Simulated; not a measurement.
# GeN2 (triplet): PBE, r2SCAN, B97M-V, PBE0, B3LYP over vertical spin and charge gaps and displaced geometries, cc-pVDZ

Aim: run GeN2 (triplet) with these functionals over vertical spin and charge gaps and displaced geometries, and hold them against the top wave-function level at the same points.

The runs use an electronic-structure code, Gaussian basis; cc-pVDZ, all electrons in the functionals.

The runs, in order: PBE, r2SCAN, B97M-V, PBE0, B3LYP, at charge 0, triplet; charge 0, singlet; charge 0, quintet; charge 1, doublet; charge 1, quartet; displaced geometry v1; displaced geometry v2 (not every functional at every point).

37 further runs of the same task are left out: 13 for a known fault of the program, 10 that didn't finish, 14 set aside as unsound or not needed.

## (1) The system

The geometry is a PBE0/def2-TZVP stationary point (not a proven minimum). No spin-orbit coupling is included. The filled d shell of Ge may be among the frozen orbitals whatever the setting's name suggests; the logs give the count.

3 atoms, charge 0, spin multiplicity 3.

Atoms are counted from 1 here; the program's logs count them from 0.

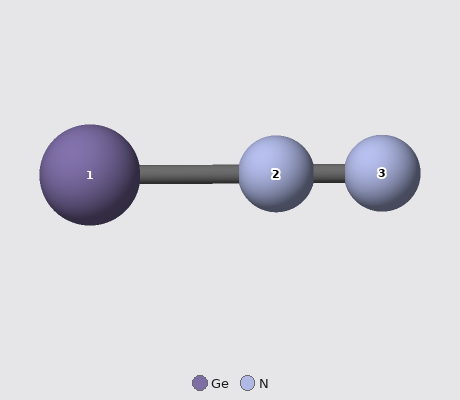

The geometry (germanium purple, nitrogen light blue); atoms are numbered from 1 in the order of the file.

Geometry (Å):

```
atom   x (Å)   y (Å)    z (Å)
 Ge1  0.0000  0.0000   1.6794
  N2  0.0000  0.0000  -0.2819
  N3  0.0000  0.0000  -1.3975
```

No dispersion term is added; B97M-V holds VV10 nonlocal correlation. B3LYP takes the VWN-RPA correlation.

The geometry shown and the zero of energy belong to the point charge 0, triplet. The yardstick, UCCSD(T), and other wave-function levels (R restricted, U unrestricted, valence and pair active spaces) come from earlier runs.

## (2) PBE, charge 0, triplet

Input file in.yaml:

```yaml
crystal:
  periodic: [false, false, false]
  atoms:
    - {symbol: Ge, position_ang: [0.000000, 0.000000, 1.679400]}
    - {symbol: N, position_ang: [0.000000, 0.000000, -0.281900]}
    - {symbol: N, position_ang: [0.000000, 0.000000, -1.397500]}
basis:
  gaussian: {orbitals: cc-pVDZ}
magnetization: {spin_polarized: true, initial_magnetization: 2}
hamiltonian: {xc: {name: PBE}}
output: {orbitals: {seedname: orbitals}}
```

The run is started by

```bash
dft run in.yaml --threads 1 --pin off --events-out ev --progress --plain --max-ram 2393MiB
```

The log of the run, shortened:

```text
Functional definition: PBE
  name "PBE"
  cite "Perdew, Burke & Ernzerhof, Phys. Rev. Lett. 77, 3865 (1996) doi:10.1103/PhysRevLett.77.3865"
  parent pbe
[...]
605 factors; integrals over basis functions are off by at most 5.0e-4 eV
[...]
mean field -59484.52528518 eV, -2186.0159841708 hartree, gradient 3.4e-5 eV, S^2 2.005925; 0 other end points of the search recorded, 0 dependent functions left out
reference -59484.52530998 eV, -2186.0159850824 hartree; 24, 22 occupied and 31, 33 virtual orbitals, 605 factors
Total energy: -59484.52530998 eV, -2186.0159850824 hartree
```

Wall time 1.7 s (1 thread of Arm Neoverse V1, shared host).

From the report: ⟨S²⟩ of the determinant 2.006 (pure triplet: 2.00).

## (3) PBE, charge 0, singlet

in.yaml, as its differences from that of step 2:

```diff
@@ -8,3 +8,3 @@
   gaussian: {orbitals: cc-pVDZ}
-magnetization: {spin_polarized: true, initial_magnetization: 2}
+magnetization: {spin_polarized: true, initial_magnetization: 0}
 hamiltonian: {xc: {name: PBE}}
```

The command is unchanged.

The log of the run, shortened:

```text
Functional definition: PBE
  name "PBE"
  cite "Perdew, Burke & Ernzerhof, Phys. Rev. Lett. 77, 3865 (1996) doi:10.1103/PhysRevLett.77.3865"
  parent pbe
[...]
605 factors; integrals over basis functions are off by at most 5.0e-4 eV
[...]
mean field -59484.28229033 eV, -2186.0070542751 hartree, gradient 1.4e-5 eV, S^2 1.004736; 9 other end points of the search recorded, 0 dependent functions left out
reference -59484.28231321 eV, -2186.0070551157 hartree; 23, 23 occupied and 32, 32 virtual orbitals, 605 factors
Total energy: -59484.28231321 eV, -2186.0070551157 hartree
```

It took 12 s on 1 thread of Arm Neoverse V1, shared host.

From the report: ⟨S²⟩ of the determinant 1.005 (pure singlet: 0.00). The determinant is far from a pure spin state, so its energy mixes those of several spin states (harmless only where they are near-degenerate, as at dissociation).

From charge 0, triplet: +0.243 eV.

## (4) PBE, charge 0, quintet

in.yaml, as its differences from that of step 3:

```diff
@@ -8,3 +8,3 @@
   gaussian: {orbitals: cc-pVDZ}
-magnetization: {spin_polarized: true, initial_magnetization: 0}
+magnetization: {spin_polarized: true, initial_magnetization: 4}
 hamiltonian: {xc: {name: PBE}}
```

Same command.

The log of the run, shortened:

```text
Functional definition: PBE
  name "PBE"
  cite "Perdew, Burke & Ernzerhof, Phys. Rev. Lett. 77, 3865 (1996) doi:10.1103/PhysRevLett.77.3865"
  parent pbe
[...]
605 factors; integrals over basis functions are off by at most 5.0e-4 eV
[...]
mean field -59477.87871978 eV, -2185.7717273976 hartree, gradient 8.4e-7 eV, S^2 6.003338; 11 other end points of the search recorded, 0 dependent functions left out
reference -59477.87874630 eV, -2185.7717283725 hartree; 25, 21 occupied and 30, 34 virtual orbitals, 605 factors
Total energy: -59477.87874630 eV, -2185.7717283725 hartree
```

Wall time 10 s (1 thread of Arm Neoverse V1, shared host).

From the report: ⟨S²⟩ of the determinant 6.003 (pure quintet: 6.00).

From charge 0, triplet: +6.647 eV.

## (5) PBE, charge 1, doublet

in.yaml, as its differences from that of step 4:

```diff
@@ -8,3 +8,4 @@
   gaussian: {orbitals: cc-pVDZ}
-magnetization: {spin_polarized: true, initial_magnetization: 4}
+total_charge: 1
+magnetization: {spin_polarized: true, initial_magnetization: 1}
 hamiltonian: {xc: {name: PBE}}
```

Launched as before.

The log of the run, shortened:

```text
Functional definition: PBE
  name "PBE"
  cite "Perdew, Burke & Ernzerhof, Phys. Rev. Lett. 77, 3865 (1996) doi:10.1103/PhysRevLett.77.3865"
  parent pbe
[...]
605 factors; integrals over basis functions are off by at most 5.0e-4 eV
[...]
mean field -59476.62308147 eV, -2185.7255835408 hartree, gradient 1.9e-5 eV, S^2 0.753002; 1 other end points of the search recorded, 0 dependent functions left out
reference -59476.62310527 eV, -2185.7255844154 hartree; 23, 22 occupied and 32, 33 virtual orbitals, 605 factors
Total energy: -59476.62310527 eV, -2185.7255844154 hartree
```

It took 2.4 s on 1 thread of Arm Neoverse V1, shared host.

From the report: ⟨S²⟩ of the determinant 0.753 (pure doublet: 0.75).

From charge 0, triplet: +7.902 eV.

## (6) PBE, charge 1, quartet

in.yaml, as its differences from that of step 5:

```diff
@@ -9,3 +9,3 @@
 total_charge: 1
-magnetization: {spin_polarized: true, initial_magnetization: 1}
+magnetization: {spin_polarized: true, initial_magnetization: 3}
 hamiltonian: {xc: {name: PBE}}
```

Same command.

The log of the run, shortened:

```text
Functional definition: PBE
  name "PBE"
  cite "Perdew, Burke & Ernzerhof, Phys. Rev. Lett. 77, 3865 (1996) doi:10.1103/PhysRevLett.77.3865"
  parent pbe
[...]
605 factors; integrals over basis functions are off by at most 5.0e-4 eV
[...]
mean field -59472.51824626 eV, -2185.5747336292 hartree, gradient 1.6e-5 eV, S^2 3.753482; 0 other end points of the search recorded, 0 dependent functions left out
reference -59472.51827107 eV, -2185.5747345410 hartree; 24, 21 occupied and 31, 34 virtual orbitals, 605 factors
Total energy: -59472.51827107 eV, -2185.5747345410 hartree
```

Run time: 1.8 s. Hardware: 1 thread of Arm Neoverse V1, shared host.

From the report: ⟨S²⟩ of the determinant 3.753 (pure quartet: 3.75).

From charge 0, triplet: +12.007 eV.

## (7) PBE, displaced geometry v1

Input file in.yaml:

```yaml
crystal:
  periodic: [false, false, false]
  atoms:
    - {symbol: Ge, position_ang: [-0.015433, -0.009008, 1.701040]}
    - {symbol: N, position_ang: [-0.016266, -0.025151, -0.271413]}
    - {symbol: N, position_ang: [0.031698, 0.034159, -1.429627]}
basis:
  gaussian: {orbitals: cc-pVDZ}
magnetization: {spin_polarized: true, initial_magnetization: 2}
hamiltonian: {xc: {name: PBE}}
output: {orbitals: {seedname: orbitals}}
```

Same command.

The log of the run, shortened:

```text
Functional definition: PBE
  name "PBE"
  cite "Perdew, Burke & Ernzerhof, Phys. Rev. Lett. 77, 3865 (1996) doi:10.1103/PhysRevLett.77.3865"
  parent pbe
[...]
605 factors; integrals over basis functions are off by at most 7.1e-4 eV
[...]
mean field -59484.57047238 eV, -2186.0176447699 hartree, gradient 2.3e-5 eV, S^2 2.007393; 0 other end points of the search recorded, 0 dependent functions left out
reference -59484.57049695 eV, -2186.0176456727 hartree; 24, 22 occupied and 31, 33 virtual orbitals, 605 factors
Total energy: -59484.57049695 eV, -2186.0176456727 hartree
```

Run time: 1.8 s. Hardware: 1 thread of Arm Neoverse V1, shared host.

From the report: ⟨S²⟩ of the determinant 2.007 (pure triplet: 2.00).

From charge 0, triplet: -0.045 eV.

## (8) PBE, displaced geometry v2

Input file in.yaml:

```yaml
crystal:
  periodic: [false, false, false]
  atoms:
    - {symbol: Ge, position_ang: [0.084376, 0.005225, 1.674398]}
    - {symbol: N, position_ang: [-0.080498, 0.013599, -0.275309]}
    - {symbol: N, position_ang: [-0.003878, -0.018825, -1.399089]}
basis:
  gaussian: {orbitals: cc-pVDZ}
magnetization: {spin_polarized: true, initial_magnetization: 2}
hamiltonian: {xc: {name: PBE}}
output: {orbitals: {seedname: orbitals}}
```

Same command.

The log of the run, shortened:

```text
Functional definition: PBE
  name "PBE"
  cite "Perdew, Burke & Ernzerhof, Phys. Rev. Lett. 77, 3865 (1996) doi:10.1103/PhysRevLett.77.3865"
  parent pbe
[...]
605 factors; integrals over basis functions are off by at most 5.4e-4 eV
[...]
mean field -59484.54253586 eV, -2186.0166181219 hartree, gradient 2.1e-5 eV, S^2 2.006330; 0 other end points of the search recorded, 0 dependent functions left out
reference -59484.54256047 eV, -2186.0166190262 hartree; 24, 22 occupied and 31, 33 virtual orbitals, 605 factors
Total energy: -59484.54256047 eV, -2186.0166190262 hartree
```

Run time: 1.7 s. Hardware: 1 thread of Arm Neoverse V1, shared host.

From the report: ⟨S²⟩ of the determinant 2.006 (pure triplet: 2.00).

From charge 0, triplet: -0.017 eV.

## (9) r2SCAN, charge 0, triplet

Input file in.yaml:

```yaml
crystal:
  periodic: [false, false, false]
  atoms:
    - {symbol: Ge, position_ang: [0.000000, 0.000000, 1.679400]}
    - {symbol: N, position_ang: [0.000000, 0.000000, -0.281900]}
    - {symbol: N, position_ang: [0.000000, 0.000000, -1.397500]}
basis:
  gaussian: {orbitals: cc-pVDZ}
magnetization: {spin_polarized: true, initial_magnetization: 2}
hamiltonian: {xc: {name: r2SCAN}}
output: {forces: true}
```

Same command.

The log of the run:

```text
Functional definition: r2SCAN
  name "r2SCAN"
  cite "Furness, Kaplan, Ning, Perdew & Sun, J. Phys. Chem. Lett. 11, 8208 (2020) doi:10.1021/acs.jpclett.0c02405"
  cite "Furness, Kaplan, Ning, Perdew & Sun, J. Phys. Chem. Lett. 11, 9248 (2020) doi:10.1021/acs.jpclett.0c03077"
  parent r2scan
  parameter k0 = 0.174
  parameter k1 = 0.065
  parameter a1 = 4.9479
  exchange = r2scan_x(k0 = k0, k1 = k1, a1 = a1)
  correlation = r2scan_c
605 factors; integrals over basis functions are off by at most 5.0e-4 eV
mean field evaluation 1: about -59485.7245 eV, gradient 3.7e1 eV
mean field evaluation 2: about -59379.7633 eV, gradient 1.2e2 eV
mean field evaluation 4: about -59491.6043 eV, gradient 2.6e1 eV
mean field evaluation 8: about -59494.3219 eV, gradient 1.9e-1 eV
mean field evaluation 16: about -59494.3224 eV, gradient 1.4e-4 eV
mean field -59494.32239438 eV, -2186.3760212932 hartree, gradient 1.9e-5 eV, S^2 2.017196; 0 other end points of the search recorded, 0 dependent functions left out
the calculation of the forces begins
reference -59494.32240217 eV, -2186.3760215795 hartree; 24, 22 occupied and 31, 33 virtual orbitals, 605 factors
Total energy: -59494.32240217 eV, -2186.3760215795 hartree
Atom 0 at     0.000000     0.000000     1.679400 Å, force     0.000000     0.000000     0.076217 eV/Å
Atom 1 at     0.000000     0.000000    -0.281900 Å, force    -0.000000    -0.000000     2.547005 eV/Å
Atom 2 at     0.000000     0.000000    -1.397500 Å, force     0.000000     0.000000    -2.623222 eV/Å
Dipole moment:     0.000000     0.000000     0.040981 e Å
```

It took 5.5 s on 1 thread of Arm Neoverse V1, shared host.

From the report: ⟨S²⟩ of the determinant 2.017 (pure triplet: 2.00).

## (10) r2SCAN, charge 0, singlet

in.yaml, as its differences from that of step 9:

```diff
@@ -8,3 +8,3 @@
   gaussian: {orbitals: cc-pVDZ}
-magnetization: {spin_polarized: true, initial_magnetization: 2}
+magnetization: {spin_polarized: true, initial_magnetization: 0}
 hamiltonian: {xc: {name: r2SCAN}}
```

Launched as before.

The log of the run:

```text
Functional definition: r2SCAN
  name "r2SCAN"
  cite "Furness, Kaplan, Ning, Perdew & Sun, J. Phys. Chem. Lett. 11, 8208 (2020) doi:10.1021/acs.jpclett.0c02405"
  cite "Furness, Kaplan, Ning, Perdew & Sun, J. Phys. Chem. Lett. 11, 9248 (2020) doi:10.1021/acs.jpclett.0c03077"
  parent r2scan
  parameter k0 = 0.174
  parameter k1 = 0.065
  parameter a1 = 4.9479
  exchange = r2scan_x(k0 = k0, k1 = k1, a1 = a1)
  correlation = r2scan_c
605 factors; integrals over basis functions are off by at most 5.0e-4 eV
mean field evaluation 1: about -59486.8467 eV, gradient 3.3e1 eV
mean field evaluation 2: about -59394.4317 eV, gradient 1.0e2 eV
mean field evaluation 4: about -59492.1391 eV, gradient 1.7e1 eV
mean field evaluation 8: about -59493.2226 eV, gradient 1.5e0 eV
mean field evaluation 16: about -59494.0886 eV, gradient 1.7e-3 eV
mean field evaluation 32: about -59494.0886 eV, gradient 8.6e-4 eV
mean field evaluation 64: about -59493.0441 eV, gradient 4.4e0 eV
mean field -59494.08863005 eV, -2186.3674306128 hartree, gradient 3.4e-5 eV, S^2 1.011828; 7 other end points of the search recorded, 0 dependent functions left out
the calculation of the forces begins
reference -59494.08863777 eV, -2186.3674308963 hartree; 23, 23 occupied and 32, 32 virtual orbitals, 605 factors
Total energy: -59494.08863777 eV, -2186.3674308963 hartree
Atom 0 at     0.000000     0.000000     1.679400 Å, force     0.000000     0.000000     0.090864 eV/Å
Atom 1 at     0.000000     0.000000    -0.281900 Å, force    -0.000000    -0.000000     2.599255 eV/Å
Atom 2 at     0.000000     0.000000    -1.397500 Å, force     0.000000     0.000000    -2.690118 eV/Å
Dipole moment:     0.000000     0.000000     0.064067 e Å
```

Wall time 21 s (1 thread of Arm Neoverse V1, shared host).

From the report: ⟨S²⟩ of the determinant 1.012 (pure singlet: 0.00). The determinant is far from a pure spin state, so its energy mixes those of several spin states (harmless only where they are near-degenerate, as at dissociation).

From charge 0, triplet: +0.234 eV.

## (11) r2SCAN, charge 0, quintet

in.yaml, as its differences from that of step 10:

```diff
@@ -8,3 +8,3 @@
   gaussian: {orbitals: cc-pVDZ}
-magnetization: {spin_polarized: true, initial_magnetization: 0}
+magnetization: {spin_polarized: true, initial_magnetization: 4}
 hamiltonian: {xc: {name: r2SCAN}}
```

Same command.

The log of the run:

```text
Functional definition: r2SCAN
  name "r2SCAN"
  cite "Furness, Kaplan, Ning, Perdew & Sun, J. Phys. Chem. Lett. 11, 8208 (2020) doi:10.1021/acs.jpclett.0c02405"
  cite "Furness, Kaplan, Ning, Perdew & Sun, J. Phys. Chem. Lett. 11, 9248 (2020) doi:10.1021/acs.jpclett.0c03077"
  parent r2scan
  parameter k0 = 0.174
  parameter k1 = 0.065
  parameter a1 = 4.9479
  exchange = r2scan_x(k0 = k0, k1 = k1, a1 = a1)
  correlation = r2scan_c
605 factors; integrals over basis functions are off by at most 5.0e-4 eV
mean field evaluation 1: about -59475.5725 eV, gradient 4.2e1 eV
mean field evaluation 2: about -59332.9443 eV, gradient 1.3e2 eV
mean field evaluation 4: about -59486.9869 eV, gradient 1.1e1 eV
mean field evaluation 8: about -59487.8579 eV, gradient 2.0e-1 eV
mean field evaluation 16: about -59487.8592 eV, gradient 7.6e-4 eV
mean field evaluation 32: about -59485.3179 eV, gradient 1.7e1 eV
mean field evaluation 64: about -59487.8592 eV, gradient 8.0e-4 eV
mean field evaluation 96: about -59484.1144 eV, gradient 1.3e0 eV
mean field -59487.86074129 eV, -2186.1385599223 hartree, gradient 4.5e-6 eV, S^2 6.007177; 13 other end points of the search recorded, 0 dependent functions left out
the calculation of the forces begins
reference -59487.86074945 eV, -2186.1385602219 hartree; 25, 21 occupied and 30, 34 virtual orbitals, 605 factors
WARN: the results are in doubt because the forces break the atoms' symmetry
Total energy: -59487.86074945 eV, -2186.1385602219 hartree
Atom 0 at     0.000000     0.000000     1.679400 Å, force    -0.729979    -0.377650    -0.397385 eV/Å
Atom 1 at     0.000000     0.000000    -0.281900 Å, force     2.013331     1.041584     9.288348 eV/Å
Atom 2 at     0.000000     0.000000    -1.397500 Å, force    -1.283352    -0.663934    -8.890963 eV/Å
Dipole moment:     0.022631     0.011707     0.491815 e Å
In doubt: the forces break the atoms' symmetry
```

Run time: 37 s. Hardware: 1 thread of Arm Neoverse V1, shared host.

From the report: ⟨S²⟩ of the determinant 6.007 (pure quintet: 6.00). Mind the lines of doubt at the end of the log.

From charge 0, triplet: +6.462 eV.

## (12) r2SCAN, charge 1, doublet

in.yaml, as its differences from that of step 11:

```diff
@@ -8,4 +8,4 @@
   gaussian: {orbitals: cc-pVDZ}
-magnetization: {spin_polarized: true, initial_magnetization: 4}
+total_charge: 1
+magnetization: {spin_polarized: true, initial_magnetization: 1}
 hamiltonian: {xc: {name: r2SCAN}}
-output: {forces: true}
```

The command is unchanged.

The log of the run, shortened:

```text
Functional definition: r2SCAN
  name "r2SCAN"
  cite "Furness, Kaplan, Ning, Perdew & Sun, J. Phys. Chem. Lett. 11, 8208 (2020) doi:10.1021/acs.jpclett.0c02405"
  cite "Furness, Kaplan, Ning, Perdew & Sun, J. Phys. Chem. Lett. 11, 9248 (2020) doi:10.1021/acs.jpclett.0c03077"
  parent r2scan
[...]
605 factors; integrals over basis functions are off by at most 5.0e-4 eV
[...]
mean field -59486.23194290 eV, -2186.0787026854 hartree, gradient 5.4e-5 eV, S^2 0.758269; 1 other end points of the search recorded, 0 dependent functions left out
reference -59486.23195135 eV, -2186.0787029959 hartree; 23, 22 occupied and 32, 33 virtual orbitals, 605 factors
Total energy: -59486.23195135 eV, -2186.0787029959 hartree
```

Wall time 6.5 s (1 thread of Arm Neoverse V1, shared host).

From the report: ⟨S²⟩ of the determinant 0.758 (pure doublet: 0.75).

From charge 0, triplet: +8.090 eV.

## (13) r2SCAN, charge 1, quartet

in.yaml, as its differences from that of step 12:

```diff
@@ -9,3 +9,4 @@
 total_charge: 1
-magnetization: {spin_polarized: true, initial_magnetization: 1}
+magnetization: {spin_polarized: true, initial_magnetization: 3}
 hamiltonian: {xc: {name: r2SCAN}}
+output: {forces: true}
```

The command is unchanged.

The log of the run:

```text
Functional definition: r2SCAN
  name "r2SCAN"
  cite "Furness, Kaplan, Ning, Perdew & Sun, J. Phys. Chem. Lett. 11, 8208 (2020) doi:10.1021/acs.jpclett.0c02405"
  cite "Furness, Kaplan, Ning, Perdew & Sun, J. Phys. Chem. Lett. 11, 9248 (2020) doi:10.1021/acs.jpclett.0c03077"
  parent r2scan
  parameter k0 = 0.174
  parameter k1 = 0.065
  parameter a1 = 4.9479
  exchange = r2scan_x(k0 = k0, k1 = k1, a1 = a1)
  correlation = r2scan_c
605 factors; integrals over basis functions are off by at most 5.0e-4 eV
mean field evaluation 1: about -59443.8697 eV, gradient 6.8e1 eV
mean field evaluation 2: about -59068.5809 eV, gradient 1.9e2 eV
mean field evaluation 4: about -59480.1821 eV, gradient 2.1e1 eV
mean field evaluation 8: about -59482.4410 eV, gradient 5.2e-1 eV
mean field evaluation 16: about -59482.4462 eV, gradient 1.9e-4 eV
mean field -59482.44618671 eV, -2185.9395787115 hartree, gradient 3.7e-5 eV, S^2 3.757419; 0 other end points of the search recorded, 0 dependent functions left out
the calculation of the forces begins
reference -59482.44619539 eV, -2185.9395790304 hartree; 24, 21 occupied and 31, 34 virtual orbitals, 605 factors
Total energy: -59482.44619539 eV, -2185.9395790304 hartree
Atom 0 at     0.000000     0.000000     1.679400 Å, force     0.000000    -0.000000    -1.722066 eV/Å
Atom 1 at     0.000000     0.000000    -0.281900 Å, force    -0.000000    -0.000000     2.934570 eV/Å
Atom 2 at     0.000000     0.000000    -1.397500 Å, force     0.000000     0.000000    -1.212504 eV/Å
Dipole moment:     0.000000     0.000000     0.183369 e Å
```

Wall time 4.8 s (1 thread of Arm Neoverse V1, shared host).

From the report: ⟨S²⟩ of the determinant 3.757 (pure quartet: 3.75).

From charge 0, triplet: +11.876 eV.

[end of part 1 of 4]
